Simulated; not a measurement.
# RbFeF₃: how its magnetic order melts

RbFeF₃, cubic, space group Pm3̄m (No. 221), with a = 4.221 Å. Exchange couplings were computed with PBEsol+U (a plane-wave cutoff of 420 eV and 3 × 6 × 6 k-points for the magnetic cell of 10 atoms), with U = 4.5 eV on Fe d, in the antiferromagnetic state. A classical Heisenberg model with these couplings (pairs out to 6.0 Å, 768 spins in a periodic cell) was then sampled by Monte Carlo. The order parameter is 1 when all spins follow the pattern of the state that the couplings come from.

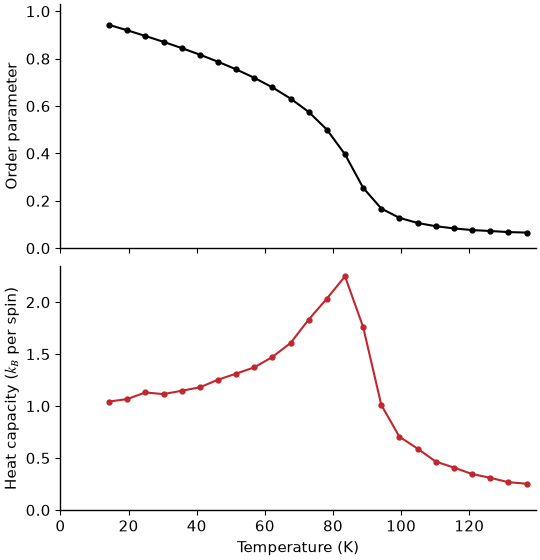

The heat capacity is highest at 84 K, and the order parameter falls through one half at 78 K. Mean-field theory with the same couplings gives 119 K, 42 % more: it leaves out fluctuations, and the small cell moves the peak down by a few per cent too. The heat capacity tends to about 1 k_B per spin at low temperature, as it must for classical spins; real, quantum spins freeze out and it goes to zero. In experiment too, the crystal is an antiferromagnet. The cell is a computed one from the Materials Project, not a measured one.

Cost of the run (SCF, exchange couplings and bands, from a saved state, PBEsol+U, spin-polarised, RbFeF3, 10 atoms, k-mesh 3×6×6, cutoff 420 eV): 10 min of wall time on 8 threads of Intel Xeon at 2.70GHz, shared host. The earlier runs whose files it reads are not counted.
